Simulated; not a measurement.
# CoSi2: single-point calculation

- system: CoSi2 (21 atoms in the cell)
- method: DFT, PBE, plane waves, PAW, no spin polarisation

The structure derives from an entry of the Crystallography Open Database. Figures and captions count atoms from 1; the log counts them from 0 in places.

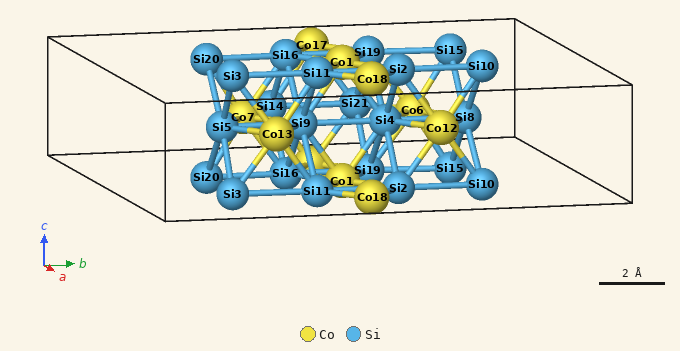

*The structure as given in the input (ball-and-stick view of the cell of the calculation, with the vacuum cut short, seen slightly off an axis; atoms are numbered from 1 in the order of the input). An atom can appear more than once, as a periodic image.*

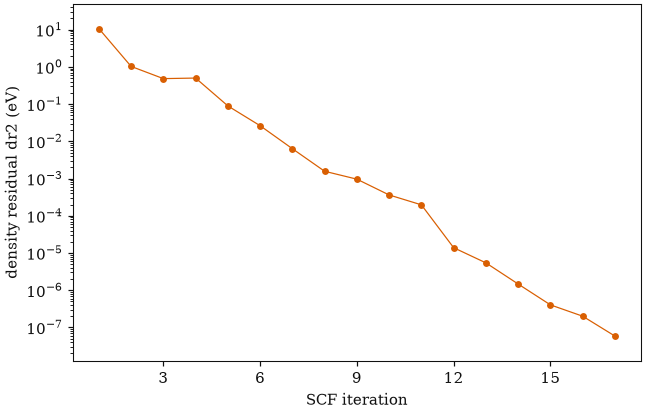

*Convergence of the self-consistent field: density residual dr2 against the SCF iteration.*

The residual falls almost steadily, with no more than small rises.

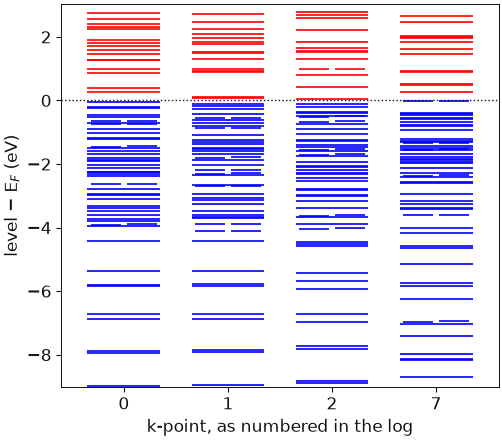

*Kohn–Sham levels near the Fermi level (dotted) at the few k-points that the log prints; levels within 0.02 eV of each other stand side by side.*

The system is metallic on the full mesh.

The input that produced these results follows, with the program's output.

### Input
```yaml
crystal:
  lattice:
    - [16.6, 0.0, 0.0]
    - [0.0, 17.3, 0.0]
    - [0.0, 0.0, 3.7168668527]
  atoms:
    - { symbol: Co, position: [0.4953249481, 0.5, 0.0] }
    - { symbol: Si, position: [0.6100160333, 0.5755853239, 0.0] }
    - { symbol: Si, position: [0.6067214201, 0.2683802716, 0.0] }
    - { symbol: Si, position: [0.5011206044, 0.5779011188, 0.5] }
    - { symbol: Si, position: [0.5055996316, 0.2742932779, 0.5] }
    - { symbol: Co, position: [0.3893286686, 0.6577457828, 0.5] }
    - { symbol: Co, position: [0.3893286686, 0.3422542172, 0.5] }
    - { symbol: Si, position: [0.5055996316, 0.7257067221, 0.5] }
    - { symbol: Si, position: [0.5011206044, 0.4220988812, 0.5] }
    - { symbol: Si, position: [0.6067214201, 0.7316197284, 0.0] }
    - { symbol: Si, position: [0.6100160333, 0.4244146761, 0.0] }
    - { symbol: Co, position: [0.6177575577, 0.6530344312, 0.5] }
    - { symbol: Co, position: [0.6177575577, 0.3469655688, 0.5] }
    - { symbol: Si, position: [0.2785881931, 0.4211162661, 0.5] }
    - { symbol: Si, position: [0.3930154106, 0.7262408279, 1.0] }
    - { symbol: Si, position: [0.3821201082, 0.4234453455, 1.0] }
    - { symbol: Co, position: [0.2679126139, 0.5, 1.0] }
    - { symbol: Co, position: [0.7116028528, 0.5, 0.0] }
    - { symbol: Si, position: [0.3821201082, 0.5765546545, 1.0] }
    - { symbol: Si, position: [0.3930154106, 0.2737591721, 1.0] }
    - { symbol: Si, position: [0.2785881931, 0.5788837339, 0.5] }
basis:
  ecutwfc: 420
kpoints:
  mp_grid: { grid: [1, 1, 14] }
hamiltonian:
  xc: pbe
scf:
  occupations: { method: gaussian, width: 0.05 }
  n_extra_bands: 16
output:
  forces: true
  eigenvalues: true
  stress: true
```

Run as:
```bash
dft run input.yaml --threads 4 --pin off --max-ram 11264MiB --backend cpu --events-out ev --progress --plain --runs-dir out
```

### What the program printed
```
scf.n_extra_bands = 16 over 88 filled bands (N_el = 175.0): the run solves 104 bands
Engine: dft, x86_64-unknown-linux-gnu
Pseudopotentials: kind: paw
Pseudopotential: Co, paw, valence charge 17, recommended cutoff 420 eV (normal), Co.paw
Pseudopotential: Si, paw, valence charge 4, recommended cutoff 420 eV (normal), Si.paw
Functional definition: PBE
  parameter kappa = 0.804
  parameter beta = 0.06672455060314922
  exchange = pbe_x(kappa = kappa, mu = beta*pi^2/3)
  correlation = pbe_c(beta = beta)
Crystal: 21 atoms, lattice volume = 1067.410 Å³
Basis set: ecut = 420 eV, 20895 PW (Γ), exchange–correlation on 240×240×50 points (8 copies of the dense FFT grid, shifted against one another)
Bands: 104, of which v1, the nominal top of the filled ones, is band 88 counted from 1 (87 counted from 0)
Symmetry: 4 space group operations
Space group: Pmm2 (ITA 25), of the structure as read, at distance tolerance 1.0e-4 Å
k-points: 8 of 14
Non-local potential: Co, projectors of the file, l = 0: 3, l = 1: 2, l = 2: 3, l = 3: 1
Non-local potential: Si, projectors of the file, l = 0: 2, l = 1: 2, l = 2: 2
PAW form: soft (Blöchl's): semilocal exchange-correlation on the pseudo side does not see the compensation charge
PAW one-centre angular grid: Co, 590 points (default); XC on 64 Gauss nodes
PAW one-centre angular grid: Si, 110 points (default); XC on 64 Gauss nodes
Initial density: superposition of atomic densities (neutral atoms: chi_scale 0, normalization atom), corrected by the library's trained network
Initial wavefunctions: pseudopotential atomic-orbital guess
Functional: x = pbe(κ = 0.804, μ = 0.2195149727645171), c = pbe(β = 0.06672455060314922)
SCF iter   1: F=—  HF=-44779.630528 eV  |F-HF|=—  |Δ(HF+E_count)|=         —  Δρ=2.35e-2  dr2=1.07e1  ethr=1.77e-3  ⟨swp⟩=9.5  Hψ=4199  notcnv=0  defer=5
preconditioner: auto → LDOS  [metal: Δε(μ)=0.008 eV  Ē_g=5.304 eV  σ=0.050 eV  W_gap=0.09  n_scr=146 (ndim 8)  ℏωp=12.4 eV  f_vac=0.630  D(μ)=14.36/eV (n_scr^D=56)  β→1.0]
SCF iter   2: F=—  HF=-44779.222484 eV  |F-HF|=—  |Δ(HF+E_count)|=   4.08e-1  Δρ=1.37e-2  dr2=1.03e0  ethr=1.77e-3  ⟨swp⟩=3.0  Hψ=1581  notcnv=0  defer=70
SCF iter   3: F=—  HF=-44779.237539 eV  |F-HF|=—  |Δ(HF+E_count)|=   1.51e-2  Δρ=7.72e-3  dr2=4.84e-1  ethr=5.87e-4  ⟨swp⟩=2.0  Hψ=1209  notcnv=0  defer=70
SCF iter   4: F=—  HF=-44779.345648 eV  |F-HF|=—  |Δ(HF+E_count)|=   1.08e-1  Δρ=7.78e-3  dr2=5.01e-1  ethr=2.76e-4  ⟨swp⟩=2.1  Hψ=1238  notcnv=0  defer=70
SCF iter   5: F=—  HF=-44779.350461 eV  |F-HF|=—  |Δ(HF+E_count)|=   4.81e-3  Δρ=3.17e-3  dr2=8.95e-2  ethr=2.76e-4  ⟨swp⟩=2.1  Hψ=1145  notcnv=0  defer=67
SCF iter   6: F=—  HF=-44779.372315 eV  |F-HF|=—  |Δ(HF+E_count)|=   2.19e-2  Δρ=1.49e-3  dr2=2.63e-2  ethr=5.11e-5  ⟨swp⟩=2.0  Hψ=1252  notcnv=0  defer=67
SCF iter   7: F=—  HF=-44779.378290 eV  |F-HF|=—  |Δ(HF+E_count)|=   5.97e-3  Δρ=6.58e-4  dr2=6.34e-3  ethr=1.50e-5  ⟨swp⟩=2.0  Hψ=1066  notcnv=0  defer=67
SCF iter   8: F=—  HF=-44779.378532 eV  |F-HF|=—  |Δ(HF+E_count)|=   2.42e-4  Δρ=2.96e-4  dr2=1.57e-3  ethr=3.63e-6  ⟨swp⟩=1.9  Hψ=1029  notcnv=0  defer=67
SCF iter   9: F=—  HF=-44779.379064 eV  |F-HF|=—  |Δ(HF+E_count)|=   5.32e-4  Δρ=2.62e-4  dr2=9.64e-4  ethr=9.00e-7  ⟨swp⟩=2.0  Hψ=1151  notcnv=0  defer=67
SCF iter  10: F=—  HF=-44779.379126 eV  |F-HF|=—  |Δ(HF+E_count)|=   6.24e-5  Δρ=1.39e-4  dr2=3.63e-4  ethr=5.51e-7  ⟨swp⟩=2.0  Hψ=912  notcnv=0  defer=67
SCF iter  11: F=—  HF=-44779.379142 eV  |F-HF|=—  |Δ(HF+E_count)|=   1.61e-5  Δρ=1.14e-4  dr2=1.97e-4  ethr=2.07e-7  ⟨swp⟩=2.0  Hψ=990  notcnv=0  defer=67
SCF iter  12: F=—  HF=-44779.379146 eV  |F-HF|=—  |Δ(HF+E_count)|=   3.97e-6  Δρ=3.32e-5  dr2=1.39e-5  ethr=1.13e-7  ⟨swp⟩=1.8  Hψ=872  notcnv=0  defer=67
SCF iter  13: F=—  HF=-44779.378738 eV  |F-HF|=—  |Δ(HF+E_count)|=   4.09e-4  Δρ=2.25e-5  dr2=5.44e-6  ethr=7.93e-9  ⟨swp⟩=2.1  Hψ=1210  notcnv=0  defer=67
SCF iter  14: F=—  HF=-44779.378746 eV  |F-HF|=—  |Δ(HF+E_count)|=   8.24e-6  Δρ=8.42e-6  dr2=1.47e-6  ethr=3.11e-9  ⟨swp⟩=2.0  Hψ=965  notcnv=0  defer=67
SCF iter  15: F=—  HF=-44779.378747 eV  |F-HF|=—  |Δ(HF+E_count)|=   1.49e-6  Δρ=5.93e-6  dr2=4.05e-7  ethr=8.38e-10  ⟨swp⟩=2.1  Hψ=1115  notcnv=0  defer=67
SCF iter  16: F=—  HF=-44779.378748 eV  |F-HF|=—  |Δ(HF+E_count)|=   5.38e-7  Δρ=4.44e-6  dr2=2.01e-7  ethr=2.31e-10  ⟨swp⟩=2.0  Hψ=1128  notcnv=0  defer=67
SCF iter  17: F=-44779.378748 eV  HF=-44779.378748 eV  |F-HF|=1.02e-7  |Δ(HF+E_count)|=   2.04e-7  Δρ=2.32e-6  dr2=5.88e-8  ethr=5.71e-11  ⟨swp⟩=15.5  Hψ=4128  notcnv=0
SCF 1 converged in 17 iterations: F = -44779.378748 eV  dr2 = 5.88e-8
  greatest PAW one-centre occupation: 1.002 electrons in one spin orbital (limit 2), on the Co atom at site 17 (counted from 0), in its partial waves of l = 1
SCF converged after 17 iterations
Free energy (F): -44779.378748 eV
Harris-Foulkes:  -44779.378748 eV  (|F-HF|=1.02e-7)
Internal energy: -44779.359816 eV  (E = F + TS)
E sigma→0 (E₀):  -44779.369282 eV
Entropy (-TS):   -0.018932 eV (-0.902 meV/atom)
Fermi energy:    -0.137868 eV
--- Per-component energies (eV) ---
  E_band       = -4214.332631
  E_kinetic    = 3789.762119
  E_local      = -112372.621228  (includes V_loc(G=0)·N_el)
  E_nonlocal   = 3550.438308
  E_hartree    = 53208.758935
  E_xc         = -1893.278747
  E_vxc        = -2100.574499  (∫ρ·V_xc dr)
  E_paw        = -17804.708447  (= ΣΔE_a)
  E_vpaw       = -3498.831895  (= ΣTr[D̂ρ^β])
  E_aug_tail   = 0.000693  (compensation charges beyond the density's cutoff)
  E_ewald      = 26742.288550
  E_smearing   = -0.018932  (= −TS)
  E_closure    = 0.000000  (closes the sum)
  Σ components = -44779.378748   (vs F -44779.378748, Δ=0.00e0)
--- Forces (eV/Å), atoms counted from 1 ---
  atom   1  Co     0.00015865     0.00000000     0.00000000
  atom   2  Si    -0.00472665     0.00139940     0.00000000
  atom   3  Si    -0.00453103    -0.00321508     0.00000000
  atom   4  Si     0.00607775    -0.00203588     0.00000000
  atom   5  Si     0.01266100    -0.00393102     0.00000000
  atom   6  Co    -0.00594734    -0.00914542     0.00000000
  atom   7  Co    -0.00594734     0.00914542     0.00000000
  atom   8  Si     0.01266100     0.00393102     0.00000000
  atom   9  Si     0.00607775     0.00203588     0.00000000
  atom  10  Si    -0.00453103     0.00321508     0.00000000
  atom  11  Si    -0.00472665    -0.00139940     0.00000000
  atom  12  Co     0.00028464    -0.00399077     0.00000000
  atom  13  Co     0.00028464     0.00399077     0.00000000
  atom  14  Si     0.00134725    -0.00645041     0.00000000
  atom  15  Si    -0.00425738     0.00177495     0.00000000
  atom  16  Si    -0.00141814    -0.00277406     0.00000000
  atom  17  Co    -0.00111578     0.00000000     0.00000000
  atom  18  Co     0.00212943     0.00000000     0.00000000
  atom  19  Si    -0.00141814     0.00277406     0.00000000
  atom  20  Si    -0.00425738    -0.00177495     0.00000000
  atom  21  Si     0.00134725     0.00645041     0.00000000
  max |Σ_I F_I| component: 1.52e-4 eV/Å
--- Stress (GPa, compression-positive) ---
       -0.000236       0.000000       0.000000
        0.000000       0.004131       0.000000
        0.000000       0.000000      -0.000607
  P = ⅓ Tr σ = 0.0011 GPa (0.011 kbar)
--- Band table (eV; the first three rows and the last of 8) ---
  k-point 0: bands = ["-95.0649", "-95.0649", "-95.0546", "-94.7346", "-94.6673", "-94.6673", "-93.9927", "-58.4276", "-58.4276", "-58.4189", "-58.4188", "-58.3987", "-58.3529", "-58.3471", "-58.3006", "-58.3006", "-58.1475", "-58.1355", "-58.1355", "-58.0561", "-57.9654", "-57.9654", "-57.9610", "-57.9077", "-57.9077", "-57.4196", "-57.3327", "-57.3235", "-12.7552", "-11.9227", "-11.3397", "-10.4975", "-10.2706", "-9.2145", "-9.1367", "-8.0763", "-8.0183", "-7.0033", "-6.8516", "-5.9688", "-5.9344", "-5.4906", "-4.5445", "-4.0845", "-4.0533", "-4.0407", "-3.9216", "-3.8665", "-3.7274", "-3.6128", "-3.5100", "-3.4496", "-3.2482", "-3.1277", "-3.0814", "-2.9317", "-2.7685", "-2.7611", "-2.5206", "-2.4452", "-2.4010", "-2.3771", "-2.2610", "-2.1769", "-2.0493", "-1.9997", "-1.9382", "-1.8346", "-1.7151", "-1.6249", "-1.5877", "-1.5810", "-1.3402", "-1.3098", "-1.1573", "-1.0248", "-0.8892", "-0.8831", "-0.8421", "-0.7958", "-0.7819", "-0.6472", "-0.5861", "-0.3758", "-0.3347", "-0.1987", "0.1289", "0.2561", "0.7398", "0.8467", "1.1265", "1.1495", "1.3317", "1.4468", "1.5748", "1.6605", "1.7542", "2.1068", "2.1638", "2.2765", "2.4117", "2.6163", "3.0143", "3.0302"]
  k-point 1: bands = ["-95.0649", "-95.0649", "-95.0546", "-94.7346", "-94.6673", "-94.6673", "-93.9927", "-58.4276", "-58.4276", "-58.4189", "-58.4189", "-58.3987", "-58.3529", "-58.3472", "-58.3006", "-58.3006", "-58.1476", "-58.1356", "-58.1356", "-58.0561", "-57.9654", "-57.9654", "-57.9610", "-57.9077", "-57.9077", "-57.4196", "-57.3327", "-57.3235", "-12.7023", "-11.8712", "-11.2892", "-10.4479", "-10.2194", "-9.1667", "-9.0926", "-8.0448", "-7.9824", "-7.0207", "-6.8425", "-5.9855", "-5.8983", "-5.5064", "-4.5443", "-4.2504", "-4.2324", "-4.0370", "-4.0347", "-3.8299", "-3.7903", "-3.7281", "-3.6175", "-3.4036", "-3.2646", "-3.2104", "-3.0751", "-2.8404", "-2.8398", "-2.7964", "-2.4753", "-2.4387", "-2.4223", "-2.3334", "-2.3256", "-2.1553", "-2.0131", "-1.9386", "-1.9299", "-1.8184", "-1.7395", "-1.6762", "-1.6359", "-1.4935", "-1.4367", "-1.3780", "-1.2131", "-1.0051", "-0.9975", "-0.9256", "-0.8613", "-0.7652", "-0.6927", "-0.6870", "-0.5516", "-0.4115", "-0.3060", "-0.2458", "-0.0598", "-0.0151", "0.7587", "0.7864", "0.8604", "1.1782", "1.3582", "1.3850", "1.6495", "1.6958", "1.8170", "1.9594", "2.1192", "2.3347", "2.5832", "2.9522", "3.0970", "3.1221"]
  k-point 2: bands = ["-95.0649", "-95.0649", "-95.0546", "-94.7346", "-94.6673", "-94.6673", "-93.9927", "-58.4276", "-58.4276", "-58.4192", "-58.4192", "-58.3986", "-58.3528", "-58.3474", "-58.3006", "-58.3006", "-58.1478", "-58.1358", "-58.1358", "-58.0560", "-57.9654", "-57.9654", "-57.9610", "-57.9077", "-57.9077", "-57.4196", "-57.3327", "-57.3236", "-12.5442", "-11.7173", "-11.1385", "-10.2999", "-10.0667", "-9.0273", "-8.9611", "-7.9589", "-7.8788", "-7.1174", "-6.8415", "-6.0572", "-5.8230", "-5.5560", "-4.7281", "-4.6474", "-4.5919", "-4.1693", "-4.1594", "-4.0272", "-3.8045", "-3.7608", "-3.7527", "-3.5072", "-3.3066", "-3.1432", "-3.1034", "-2.9677", "-2.9119", "-2.6862", "-2.5836", "-2.4468", "-2.4137", "-2.3410", "-2.2404", "-2.1951", "-2.0827", "-1.8859", "-1.8496", "-1.8313", "-1.7217", "-1.6838", "-1.6694", "-1.6072", "-1.5279", "-1.4135", "-1.3800", "-1.1823", "-1.0455", "-0.8841", "-0.8064", "-0.7879", "-0.6425", "-0.6422", "-0.6202", "-0.5284", "-0.4889", "-0.3493", "-0.2635", "-0.0920", "0.2703", "0.6581", "0.8427", "0.8507", "1.1687", "1.4013", "1.4330", "1.5285", "1.7134", "2.0655", "2.4434", "2.5576", "2.6431", "2.9768", "3.0554", "3.1630"]
  k-point 7: bands = ["-95.0649", "-95.0649", "-95.0546", "-94.7345", "-94.6673", "-94.6673", "-93.9927", "-58.4274", "-58.4274", "-58.4206", "-58.4206", "-58.3985", "-58.3528", "-58.3488", "-58.3004", "-58.3004", "-58.1491", "-58.1372", "-58.1372", "-58.0559", "-57.9653", "-57.9653", "-57.9609", "-57.9076", "-57.9075", "-57.4195", "-57.3326", "-57.3245", "-10.3113", "-10.2956", "-9.7566", "-9.2747", "-9.2639", "-8.8382", "-8.3051", "-8.2579", "-8.1147", "-7.5490", "-7.1808", "-7.0978", "-7.0783", "-6.3847", "-5.9696", "-5.8698", "-5.2784", "-4.7864", "-4.7086", "-4.3119", "-4.1594", "-3.7553", "-3.7548", "-3.5638", "-3.5066", "-3.4088", "-3.3126", "-3.0894", "-2.7300", "-2.7089", "-2.5366", "-2.5049", "-2.4900", "-2.4135", "-2.2611", "-2.1208", "-2.0594", "-2.0245", "-1.9868", "-1.9137", "-1.8324", "-1.7110", "-1.6811", "-1.6679", "-1.6445", "-1.5813", "-1.4895", "-1.4714", "-1.4540", "-1.4188", "-1.3373", "-1.0538", "-0.9505", "-0.9068", "-0.8227", "-0.7298", "-0.6788", "-0.6004", "-0.5767", "-0.5172", "-0.1515", "-0.1504", "0.1247", "0.3394", "0.3681", "0.7626", "0.7864", "1.3315", "1.4933", "1.7093", "1.8169", "1.8493", "1.8915", "2.3325", "2.5154", "2.9568"]
```

### Results in brief

| quantity | value |
| --- | --- |
| outcome | converged |
| electrons treated | 175 |
| free energy | −44779.3787 eV |
| Fermi energy | −0.138 eV |
| gap on the k-point mesh | none (metallic) |
| largest force (length of the vector) | 0.013 eV/Å |
| hardware | 4 threads of Intel Xeon @ 2.70GHz, 189 GiB of memory available, shared host |
| wall time | 71 s (CPU time 4.1 min) |
| peak memory | 2.4 GiB |

### Notes

Settings chosen away from the usual ones: scf.n_extra_bands set to 16. The run has no spin polarisation, so a magnetic state may lie lower.
